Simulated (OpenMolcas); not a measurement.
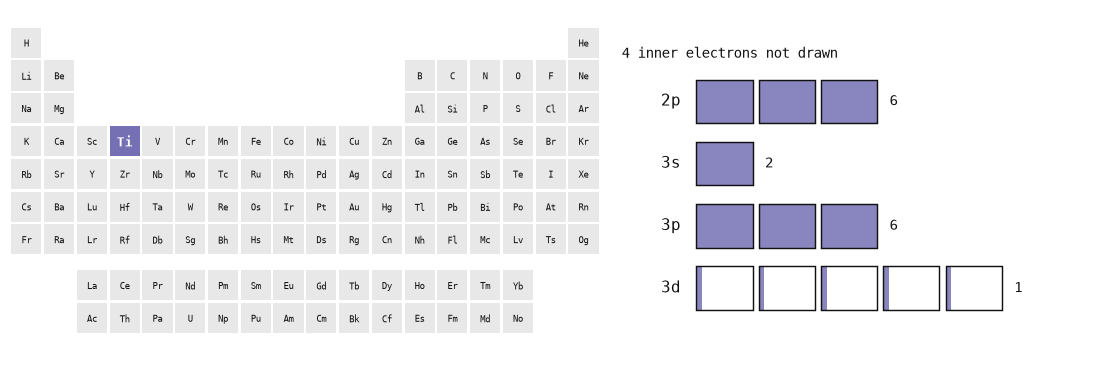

Left, the place of titanium in the periodic table; right, the outer shells of the leading configuration of the lowest level: a box for each of the 2l + 1 orbitals, shaded by the share of the shell that is filled, with the electron count at the right.

## Run report: Ti³⁺, multiconfigurational calculation

Ti³⁺, among 4 point charges of −0.75 e at 1.75 Å, square (D4h), whose field is part of the energies. Computed at this level: state-averaged CASSCF, active space 1 electron in the shell 3d, basis ANO-RCC-VDZP, DKH2 scalar Hamiltonian, spin-orbit coupling by RASSI with atomic mean-field integrals (OpenMolcas).

**Key numbers**

```
                                 quantity                                                                 value
                                  outcome                                                             converged
      energy of the lowest spin-free term                                                    −853.82467 hartree
    energy of the lowest spin-orbit level                                                    −853.82481 hartree
largest spread among components of a term                                                              0.0 cm⁻¹
                                 hardware  1 thread of Arm Neoverse V2, 24 GiB of memory available, shared host
                                wall time                                                                 1.3 s
```

**Notes**

Limits: point charges lack covalency, field too small at true ligand charges.

**Input file**
```
&GATEWAY
Coord
1

Ti 0.0 0.0 0.0
Basis=ANO-RCC-VDZP
Group=XYZ
NoMove
AngMom=0.0 0.0 0.0
AMFI
XField
2 Angstrom 0
1.750000 0.000000 0.000000 -0.750000
0.000000 1.750000 0.000000 -0.750000
&SEWARD
&RASSCF
FileOrb=start.orb
Symmetry=1
Spin=2
nActEl=1 0 0
Inactive=3 6
Ras2=5 0
CIRoot=5 5 1
SDav=5
CIMx=300
Iter=120 100
PrWF=0.3
OrbListing=Nothing
MaxOrb=0
>>> COPY $Project.JobIph JOB001
&RASSI
NrOfJobIphs=1 5
1 2 3 4 5
IphNames
JOB001
EJob
SpinOrbit
DIPRint=1.0
SOCoupling=1000.0
Subsets=2
Property=9
'ANGMOM' 1 'ANGMOM' 2 'ANGMOM' 3 'MLTPL  1' 1 'MLTPL  1' 2 'MLTPL  1' 3
'AMFI' 1 'AMFI' 2 'AMFI' 3
SOProperty=3
'ANGMOM' 1 'ANGMOM' 2 'ANGMOM' 3
```

The file start.orb holds starting orbitals from an earlier step. A driver script formed the levels outside the program, from RASSI's spin-orbit matrix and the active-space energies, averaged over the components of each term or state.

Command:
```bash
OMP_NUM_THREADS=1 MOLCAS_MEM=1689 MOLCAS_PROJECT=a pymolcas a.inp > a.log  # once for each step of the input, in one work folder
```

**Log (extracts)**
```
--- SEWARD ---
Basis set label: TI.ANO-RCC...5S4P2D1F.

      Electronic valence basis set:
      ------------------
      Associated Effective Charge  22.000000 au
      Associated Actual Charge     22.000000 au
      Nuclear Model: Point charge

      Shell  nPrim  nBasis  Cartesian Spherical Contaminant
         s      21       5        X
         p      15       4        X
         d      10       2                 X
         f       6       1                 X
                  Relativistic Douglas-Kroll-Hess integrals:
                    - DKH order of Hamiltonian: 2
                    - DKH order of Properties : 0
                  Atomic mean-field integrals
--- RASSCF ---
Wave function specifications:
      -----------------------------

      Number of closed shell electrons          18
      Number of electrons in active shells       1
      Max number of holes in RAS1 space          0
      Max nr of electrons in RAS3 space          0
      Number of inactive orbitals                9
      Number of active orbitals                  5
      Number of secondary orbitals              20
      Spin quantum number                      0.5
      State symmetry                             1
Orbital specifications:
      -----------------------

      Symmetry species                           1   2
                                                ag  au
      Frozen orbitals                            0   0
      Inactive orbitals                          3   6
      Active orbitals                            5   0
      RAS1 orbitals                              0   0
      RAS2 orbitals                              5   0
      RAS3 orbitals                              0   0
      Secondary orbitals                         7  13
      Deleted orbitals                           0   0
      Number of basis functions                 15  19
      Number of CSFs                             5
      Number of root(s) required                 5
      Iter CI   SX   CI       RASSCF       Energy    max ROT     max BLB   max BLB  Level Ln srch  Step   QN
          iter iter root      energy       change     param      element    value   shift minimum  type update
 Nr of preliminary CI iterations:   1
        1   1    6    0  -853.72503424    0.00E+00  -2.16E-01*   4  10 2 -2.48E-01*  0.33   0.00    SX    NO
        2   1    6    0  -853.80418488   -7.92E-02* -2.80E-02    6  12 2  6.20E-02*  0.43   0.00    SX    NO
        3   1    5    0  -853.80608453   -1.90E-03* -8.53E-03    6  12 2  7.08E-03*  0.42   0.00    SX    NO
        4   1    5    0  -853.80618159   -9.71E-05* -2.23E-03    6  12 2  2.71E-03*  0.42   0.00    SX    NO
        5   1    5    0  -853.80618782   -6.23E-06* -9.88E-04    6  12 2  6.34E-04*  0.42   1.36    QN   YES
        6   1    4    0  -853.80618831   -4.91E-07* -8.42E-05    6   9 2 -4.21E-05   0.42   1.01    QN   YES
        7   1    3    0  -853.80618832   -2.66E-09  -3.43E-05    4  10 2 -1.33E-05   0.42   1.42    QN   YES
      Convergence after  7 iterations
        8   1    3    0  -853.80618832   -2.99E-10  -3.43E-05    6   9 2  1.00E-06   0.42   1.42    QN   YES
      Natural orbitals and occupation numbers for root  1
      sym 1:   0.000000  -0.000000   1.000000  -0.000000   0.000000
      Natural orbitals and occupation numbers for root  2
      sym 1:  -0.000000   1.000000  -0.000000   0.000000   0.000000
      Natural orbitals and occupation numbers for root  3
      sym 1:  -0.000000  -0.000000  -0.000000   1.000000   0.000000
::    RASSCF root number  1 Total energy:   -853.82467286
::    RASSCF root number  2 Total energy:   -853.81958697
::    RASSCF root number  3 Total energy:   -853.81958697
::    RASSCF root number  4 Total energy:   -853.79449164
::    RASSCF root number  5 Total energy:   -853.77260312
--- RASSI ---
SPIN-FREE ENERGIES:
  (Shifted by EMIN (a.u.) =       -853.8246728647)

 SF State       Relative EMIN(au)   Rel lowest level(eV)    D:o, cm**(-1)      L_eff

     1             0.0000000000        0.0000000000              0.0000         2.0
     2             0.0050858910        0.1383941431           1116.2240         2.0
     3             0.0050858910        0.1383941431           1116.2240         2.0
     4             0.0301812220        0.8212728886           6624.0126         2.0
     5             0.0520697399        1.4168898053          11427.9870         2.0
     Dipole printing threshold changed to   1.00000000E+00
Eigenvalues of complex Hamiltonian:
   -----------------------------------
  (Shifted by EMIN (a.u.) =       -853.8246728647)

 SO State       Relative EMIN(au)   Rel lowest level(eV)    D:o, cm**(-1)     J-value

     1            -0.0001358986        0.0000000000              0.0000         1.9
     2            -0.0001358986        0.0000000000              0.0000         1.9
     3             0.0048858980        0.1366500483           1102.1570         2.1
     4             0.0048858980        0.1366500483           1102.1570         2.1
     5             0.0054069440        0.1508284306           1216.5133         1.9
     6             0.0054069440        0.1508284306           1216.5133         1.9
     7             0.0301684816        0.8246241941           6651.0427         1.2
     8             0.0301684816        0.8246241941           6651.0427         1.2
     9             0.0520973189        1.4213382555          11463.8661         1.2
    10             0.0520973189        1.4213382555          11463.8661         1.2
Weights of the five most important spin-orbit-free states for each spin-orbit state.

 SO State  Total energy (au)           Spin-free states, spin, and weights
 -------------------------------------------------------------------------------------------------------
    1        -0.000136       1 0.5  0.9729    3 0.5  0.0135    2 0.5  0.0135    4 0.5  0.0000    5 0.5  0.0000
    2        -0.000136       1 0.5  0.9729    2 0.5  0.0135    3 0.5  0.0135    4 0.5  0.0000    5 0.5  0.0000
    3         0.004886       2 0.5  0.4865    3 0.5  0.4865    1 0.5  0.0271    4 0.5  0.0000    5 0.5  0.0000
    4         0.004886       2 0.5  0.4865    3 0.5  0.4865    1 0.5  0.0271    4 0.5  0.0000    5 0.5  0.0000
    5         0.005407       3 0.5  0.4997    2 0.5  0.4997    4 0.5  0.0004    5 0.5  0.0001    1 0.5  0.0000
    6         0.005407       3 0.5  0.4997    2 0.5  0.4997    4 0.5  0.0004    5 0.5  0.0001    1 0.5  0.0000
    7         0.030168       4 0.5  0.9986    5 0.5  0.0010    2 0.5  0.0002    3 0.5  0.0002    1 0.5  0.0000
    8         0.030168       4 0.5  0.9986    5 0.5  0.0010    3 0.5  0.0002    2 0.5  0.0002    1 0.5  0.0000
    9         0.052097       5 0.5  0.9989    4 0.5  0.0010    3 0.5  0.0001    2 0.5  0.0001    1 0.5  0.0000
   10         0.052097       5 0.5  0.9989    4 0.5  0.0010    2 0.5  0.0001    3 0.5  0.0001    1 0.5  0.0000
 -------------------------------------------------------------------------------------------------------
```

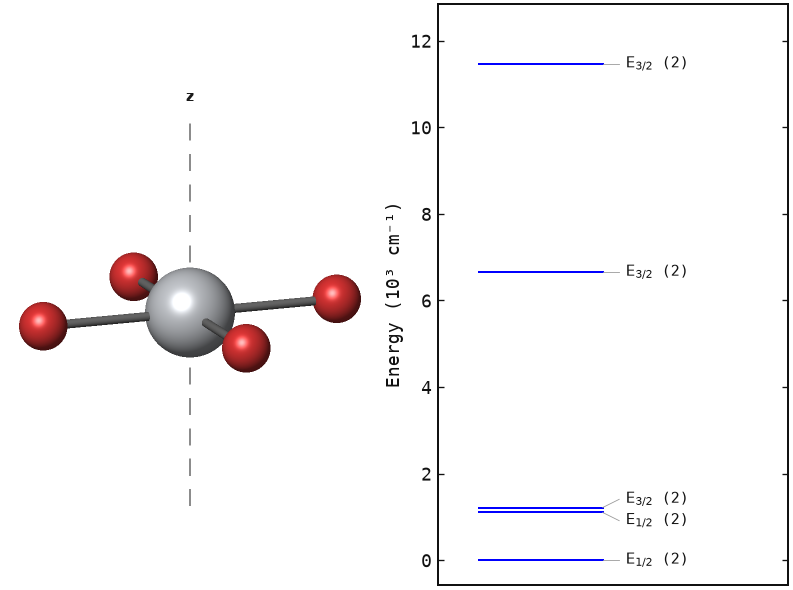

Ti³⁺ (3d) among 4 point charges of −0.75 e at 1.75 Å, arranged as: square (D4h), with its levels. Labels give the representation in O, Td, D4 or D3 as the site allows (double group for half-integer spin) where it could be assigned and, in brackets, the degeneracy; spin-free states, where drawn, share the zero of the spin-orbit levels. The ground level is E₁/₂, a Kramers doublet, 100 % from states of spin multiplicity 2. Its principal g values are 1.16, 1.16 and 1.95. The next level lies at 1,100 cm⁻¹ (E₁/₂).
